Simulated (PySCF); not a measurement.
# Acetonitrile, trifluoro- (C2F3N): electronic excitations at several levels of theory

How much do the electronic excitations of Acetonitrile, trifluoro- (C2F3N) (`N#CC(F)(F)F`) depend on the level of theory, and what does each level cost?

The runs use PySCF 2.14.0, with density-fitted response routines of our own; the level of theory stands in each step. All values are computed, except where a source is named. Atoms are numbered from 0 throughout.

**What was measured.**

From NIST CCCBDB Release 22 (SRD 101), experimental dipoles, for the gas: dipole moment 1.33 D.

The runs below are set against these values where they give the same quantity.

### Step 1. The starting structure

6 atoms, charge 0, multiplicity 1; geometry from: MMFF94s.

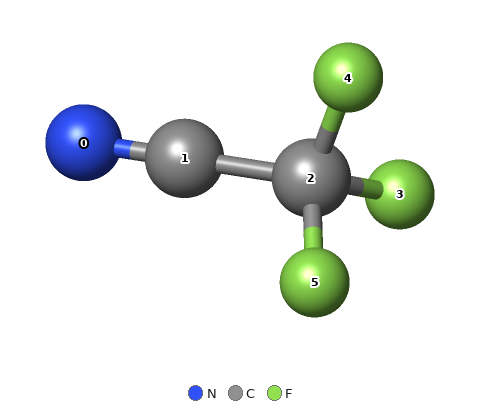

As it starts; nitrogen blue, carbon grey, fluorine green, atoms numbered.

### Step 2. Optimising the geometry at PBE0-D3(BJ)/def2-SVP

The job: settings as JSON, then the geometry in Å.

```
{"job": {"xc": "PBE0", "basis": "def2-SVP", "d3": "d3bj", "grid": 1, "kind": "geom"}, "charge": 0, "multiplicity": 1}
N      2.195186     0.023178     0.023695
C      1.030422     0.010879     0.011122
C     -0.435210    -0.004595    -0.004697
F     -0.911261    -1.009882    -0.780149
F     -0.941876    -0.176824     1.241168
F     -0.937261     1.157245    -0.491139
```

Output:

```text
step   0  E = -429.69775166  max force = 0.048512
step   1  E = -429.68906211  max force = 0.056643
step   2  E = -429.69741032  max force = 0.040177
step   3  E = -429.70093663  max force = 0.010356
step   4  E = -429.70115478  max force = 0.002774
step   5  E = -429.70124194  max force = 0.002239
step   6  E = -429.70126987  max force = 0.001966
step   7  E = -429.70128446  max force = 0.000374
optimisation converged
```

Run time: 12 s. Hardware: 1 thread, shared host.

The steps of the relaxation: (the energy doesn't fall at every step)

```
step  energy from step 0 (eV)  largest force component (eV/Å)
   0                   0.0000                          2.4946
   1                   0.2365                          2.9127
   2                   0.0093                          2.0660
   3                  -0.0867                          0.5325
   4                  -0.0926                          0.1426
   5                  -0.0950                          0.1151
   6                  -0.0957                          0.1011
   7                  -0.0961                          0.0192
```

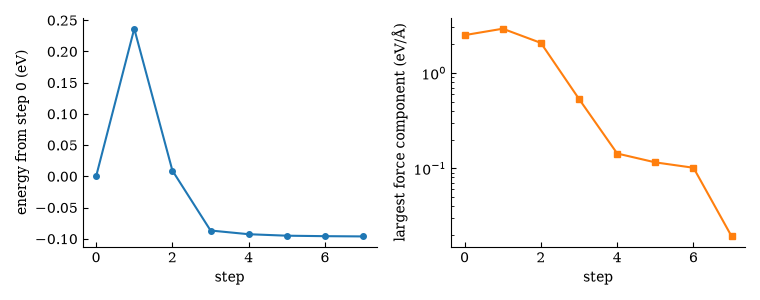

Energy and force, step by step.

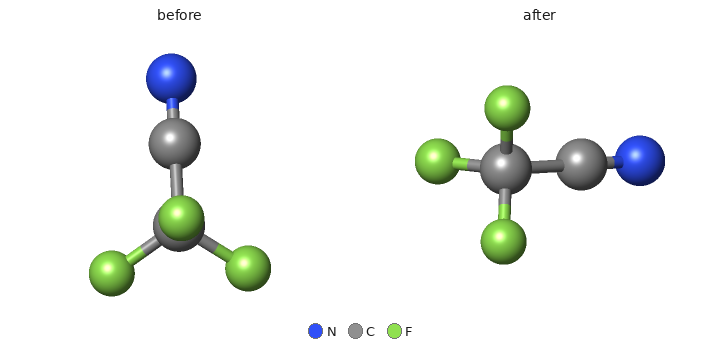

The geometry before (left) and after (right).

Close pairs (by a distance rule), those that changed most:

```csv
bond,before (Å),after (Å),change (Å)
C2–F5,1.356,1.323,-0.033
C2–F4,1.356,1.323,-0.033
C2–F3,1.356,1.324,-0.032
C1–C2,1.466,1.486,+0.020
N0–C1,1.165,1.154,-0.011
```

The final coordinates are the input of the step that follows.

```csv
at the end point,value
point group (found at 0.08 Å tolerance),C3v
"rotational constants (GHz, main isotopes)","5.733, 2.956, 2.956"
dipole moment (D),1.33
```

### Step 3. TDDFT and polarisability: BHandHLYP/def2-SVPD

The job: settings as JSON, then the geometry in Å.

```
{"job": {"kind": "uv", "xc": "BHandHLYP", "basis": "def2-SVPD", "ip": true}, "charge": 0, "multiplicity": 1}
N      0.608257    -1.649484    -1.286550
C      0.285966    -0.776024    -0.605151
C     -0.128627     0.349294     0.272476
F     -1.449495     0.427312     0.315646
F      0.330501     0.159781     1.499086
F      0.353396     1.489110    -0.195516
```

Level: TDDFT BHandHLYP/def2-SVPD, vertical, gas phase, core orbitals frozen in the response.

Output:

```text
coarse grid: 6496 points
cycle   1  E = -429.7262109062  dE =  1.143e+00  |g| = 9.990e-01  |ddm| = 3.028e+00
cycle   2  E = -429.5617658870  dE =  1.644e-01  |g| = 1.398e+00  |ddm| = 1.857e+00
cycle   3  E = -429.9164422035  dE = -3.547e-01  |g| = 2.177e-01  |ddm| = 1.225e+00
cycle   4  E = -429.9256292154  dE = -9.187e-03  |g| = 6.670e-02  |ddm| = 2.448e-01
cycle   5  E = -429.9265274842  dE = -8.983e-04  |g| = 1.348e-02  |ddm| = 8.335e-02
cycle   6  E = -429.9265600161  dE = -3.253e-05  |g| = 1.744e-03  |ddm| = 1.285e-02
cycle   7  E = -429.9265608830  dE = -8.668e-07  |g| = 5.204e-04  |ddm| = 3.961e-03
final grid: 68224 points
cycle   8  E = -429.9623701236  dE = -9.254e-06  |g| = 1.965e-03  |ddm| = 2.697e-02
cycle   9  E = -429.9623700928  dE =  3.073e-08  |g| = 2.109e-03  |ddm| = 3.363e-03
cycle  10  E = -429.9623707741  dE = -6.812e-07  |g| = 3.080e-04  |ddm| = 1.533e-03
cycle  11  E = -429.9623707858  dE = -1.173e-08  |g| = 2.284e-04  |ddm| = 4.242e-04
cycle  12  E = -429.9623707965  dE = -1.068e-08  |g| = 2.437e-05  |ddm| = 2.425e-04
cycle  13  E = -429.9623707966  dE = -1.392e-10  |g| = 5.566e-06  |ddm| = 3.556e-05
converged SCF energy = -429.9623707966

Static polarisability (au): isotropic 29.839, principal 25.743 25.747 38.027

Singlet excitations
state   eV       nm        f      main configurations
  1   7.2765    170.4   0.00000   H->L 0.43, H-1->L+1 0.43
  2   7.7079    160.9   0.00005   H-1->L 0.40, H->L+1 0.40, H-1->L+1 0.08
  3   7.7079    160.9   0.00005   H-1->L+1 0.40, H->L 0.40, H->L+1 0.08
  4   9.2307    134.3   0.01337   H-2->L 0.96
  5   9.2322    134.3   0.01338   H-2->L+1 0.96
  6  10.5142    117.9   0.07162   H->L+2 0.70, H->L+3 0.14, H-1->L+2 0.10
  7  10.5143    117.9   0.07161   H-1->L+2 0.70, H-1->L+3 0.14, H->L+2 0.10
  8  11.5786    107.1   0.12481   H-2->L+2 0.54, H->L+1 0.12, H-1->L 0.12
  9  11.9047    104.1   0.86046   H->L+1 0.26, H-1->L 0.26, H-2->L+2 0.25
 10  12.2252    101.4   0.00174   H-4->L 0.39, H-1->L+3 0.22, H-3->L+1 0.20

Triplet excitations (Tamm-Dancoff, eV): 5.8416 6.5079 6.5079 7.3994
Vertical ionisation energy (delta-SCF) = 13.9952 eV
```

Run time: 21 s. Hardware: 1 thread, shared host.

The orbitals next to the gap, with their largest atomic shares:

```csv
orbital,eV,atoms
HOMO−3,-15.34,"F3 34 %, F4 33 %, F5 33 %"
HOMO−2,-13.53,"N0 76 %, C1 17 %"
HOMO−1,-12.53,"N0 50 %, C1 42 %"
HOMO,-12.53,"N0 50 %, C1 42 %"
LUMO,0.26,"N0 38 %, C1 33 %, C2 10 %"
LUMO+1,0.27,"N0 38 %, C1 33 %, C2 10 %"
LUMO+2,0.89,"C1 39 %, C2 28 %, F5 9 %"
```

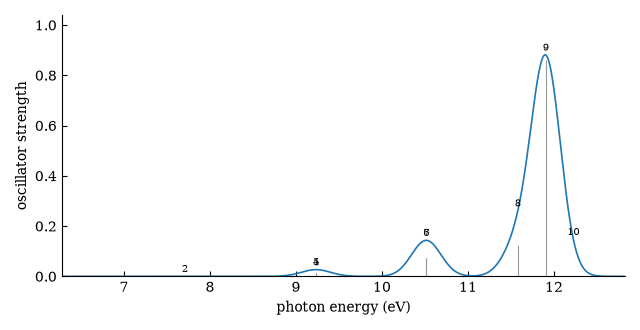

Absorption spectrum from the 10 singlet states computed; above the last one it falls off for lack of states. Lines are broadened to a width of 0.40 eV (Gaussian).

Ground-state properties from the same run:

| property | computed | measured |
| --- | --- | --- |
| dipole moment (D) | 1.33 | 1.33 |
| polarisability (Å³) | 4.42 | – |
| HOMO–LUMO gap (eV) | 12.79 | – |
| −ε(HOMO) (eV) | 12.53 | – |

Measured: gas; NIST CCCBDB Release 22 (SRD 101), experimental dipoles.

### Step 4. TDDFT and polarisability: CAM-B3LYP/def2-SVPD

The job, as its differences from that of step 3:

```diff
@@ -1,2 +1,2 @@
-{"job": {"kind": "uv", "xc": "BHandHLYP", "basis": "def2-SVPD", "ip": true}, "charge": 0, "multiplicity": 1}
+{"job": {"kind": "uv", "xc": "CAM-B3LYP", "basis": "def2-SVPD", "ip": true}, "charge": 0, "multiplicity": 1}
 N      0.608257    -1.649484    -1.286550
```

Method: TDDFT CAM-B3LYP/def2-SVPD, vertical, gas phase, core orbitals frozen in the response.

Output:

```text
coarse grid: 6496 points
cycle   1  E = -429.7614454380  dE =  1.131e+00  |g| = 1.037e+00  |ddm| = 3.092e+00
cycle   2  E = -429.5108204353  dE =  2.506e-01  |g| = 1.604e+00  |ddm| = 2.045e+00
cycle   3  E = -429.9657549734  dE = -4.549e-01  |g| = 2.161e-01  |ddm| = 1.315e+00
cycle   4  E = -429.9741518191  dE = -8.397e-03  |g| = 7.497e-02  |ddm| = 2.475e-01
cycle   5  E = -429.9752525982  dE = -1.101e-03  |g| = 1.541e-02  |ddm| = 8.351e-02
cycle   6  E = -429.9752922830  dE = -3.968e-05  |g| = 1.956e-03  |ddm| = 1.412e-02
cycle   7  E = -429.9752933549  dE = -1.072e-06  |g| = 4.935e-04  |ddm| = 4.852e-03
final grid: 68224 points
cycle   8  E = -430.0303939907  dE = -1.641e-05  |g| = 2.682e-03  |ddm| = 3.260e-02
cycle   9  E = -430.0303936789  dE =  3.118e-07  |g| = 3.141e-03  |ddm| = 4.393e-03
cycle  10  E = -430.0303951368  dE = -1.458e-06  |g| = 2.560e-04  |ddm| = 1.992e-03
cycle  11  E = -430.0303951376  dE = -8.661e-10  |g| = 2.656e-04  |ddm| = 3.893e-04
cycle  12  E = -430.0303951518  dE = -1.420e-08  |g| = 3.348e-05  |ddm| = 2.704e-04
cycle  13  E = -430.0303951521  dE = -2.467e-10  |g| = 7.155e-06  |ddm| = 4.629e-05
converged SCF energy = -430.0303951521

Static polarisability (au): isotropic 30.952, principal 26.767 26.771 39.318

Singlet excitations
state   eV       nm        f      main configurations
  1   7.4784    165.8   0.00000   H->L 0.41, H-1->L+1 0.41
  2   7.8485    158.0   0.00007   H-1->L 0.25, H->L+1 0.25, H-1->L+1 0.24
  3   7.8486    158.0   0.00007   H-1->L+1 0.25, H->L 0.25, H->L+1 0.24
  4   8.9811    138.1   0.01291   H-2->L 0.97
  5   8.9826    138.0   0.01293   H-2->L+1 0.97
  6  10.2431    121.0   0.05826   H->L+2 0.80, H->L+3 0.16
  7  10.2433    121.0   0.05825   H-1->L+2 0.80, H-1->L+3 0.16
  8  10.8926    113.8   0.00116   H-2->L+2 0.73, H-2->L+3 0.17
  9  11.2140    110.6   0.00206   H-3->L 0.91
 10  11.2171    110.5   0.00198   H-3->L+1 0.91

Triplet excitations (Tamm-Dancoff, eV): 6.0545 6.6602 6.6602 7.4803
Vertical ionisation energy (delta-SCF) = 14.2024 eV
```

Run time: 31 s. Hardware: 1 thread, shared host.

Key values: HOMO -12.69 eV, LUMO 0.25 eV; lowest singlet 7.48 eV.

### Step 5. Excited states and response: wB97X-D/def2-SVPD

The job, as its differences from that of step 4:

```diff
@@ -1,2 +1,2 @@
-{"job": {"kind": "uv", "xc": "CAM-B3LYP", "basis": "def2-SVPD", "ip": true}, "charge": 0, "multiplicity": 1}
+{"job": {"kind": "uv", "xc": "wB97X-D", "basis": "def2-SVPD", "ip": true}, "charge": 0, "multiplicity": 1}
 N      0.608257    -1.649484    -1.286550
```

Method: TDDFT wB97X-D/def2-SVPD, vertical, gas phase, core orbitals frozen in the response.

Output:

```text
coarse grid: 6496 points
cycle   1  E = -429.7439340333  dE =  1.132e+00  |g| = 1.055e+00  |ddm| = 3.030e+00
cycle   2  E = -429.5674194226  dE =  1.765e-01  |g| = 1.488e+00  |ddm| = 1.985e+00
cycle   3  E = -429.9619697660  dE = -3.946e-01  |g| = 1.792e-01  |ddm| = 1.242e+00
cycle   4  E = -429.9677584386  dE = -5.789e-03  |g| = 6.685e-02  |ddm| = 2.145e-01
cycle   5  E = -429.9686414395  dE = -8.830e-04  |g| = 1.319e-02  |ddm| = 8.170e-02
cycle   6  E = -429.9686730201  dE = -3.158e-05  |g| = 1.975e-03  |ddm| = 1.531e-02
cycle   7  E = -429.9686743228  dE = -1.303e-06  |g| = 4.489e-04  |ddm| = 6.245e-03
final grid: 68224 points
cycle   8  E = -430.0210536789  dE = -8.780e-05  |g| = 7.438e-03  |ddm| = 1.201e-01
cycle   9  E = -430.0210511878  dE =  2.491e-06  |g| = 8.701e-03  |ddm| = 1.654e-02
cycle  10  E = -430.0210641235  dE = -1.294e-05  |g| = 1.625e-03  |ddm| = 7.503e-03
cycle  11  E = -430.0210645777  dE = -4.542e-07  |g| = 4.559e-04  |ddm| = 1.777e-03
cycle  12  E = -430.0210646237  dE = -4.596e-08  |g| = 1.756e-04  |ddm| = 7.836e-04
cycle  13  E = -430.0210646296  dE = -5.934e-09  |g| = 1.928e-05  |ddm| = 1.809e-04
cycle  14  E = -430.0210646298  dE = -1.571e-10  |g| = 6.213e-06  |ddm| = 5.405e-05
converged SCF energy = -430.0210646298

Static polarisability (au): isotropic 31.076, principal 26.867 26.870 39.491

Singlet excitations
state   eV       nm        f      main configurations
  1   7.5393    164.5   0.00000   H-1->L 0.30, H->L+1 0.29, H->L 0.19
  2   7.9171    156.6   0.00006   H->L+1 0.35, H-1->L 0.35, H-1->L+1 0.14
  3   7.9177    156.6   0.00006   H->L 0.35, H-1->L+1 0.35, H-1->L 0.14
  4   8.9895    137.9   0.01242   H-2->L 0.51, H-2->L+1 0.47
  5   8.9922    137.9   0.01246   H-2->L+1 0.51, H-2->L 0.47
  6  10.4372    118.8   0.06679   H->L+2 0.71, H->L+3 0.16
  7  10.4391    118.8   0.06726   H-1->L+2 0.71, H-1->L+3 0.16
  8  11.1004    111.7   0.01720   H-2->L+2 0.66, H-2->L+3 0.17
  9  11.1587    111.1   0.00189   H-3->L 0.91
 10  11.1617    111.1   0.00188   H-3->L+1 0.91

Triplet excitations (Tamm-Dancoff, eV): 6.1609 6.8380 6.8387 7.5738
Vertical ionisation energy (delta-SCF) = 14.0929 eV
```

Wall time 29 s (1 thread, shared host).

In short: HOMO -13.14 eV, LUMO 0.96 eV; lowest singlet 7.54 eV.

(Part 1 of 2 ends here.)
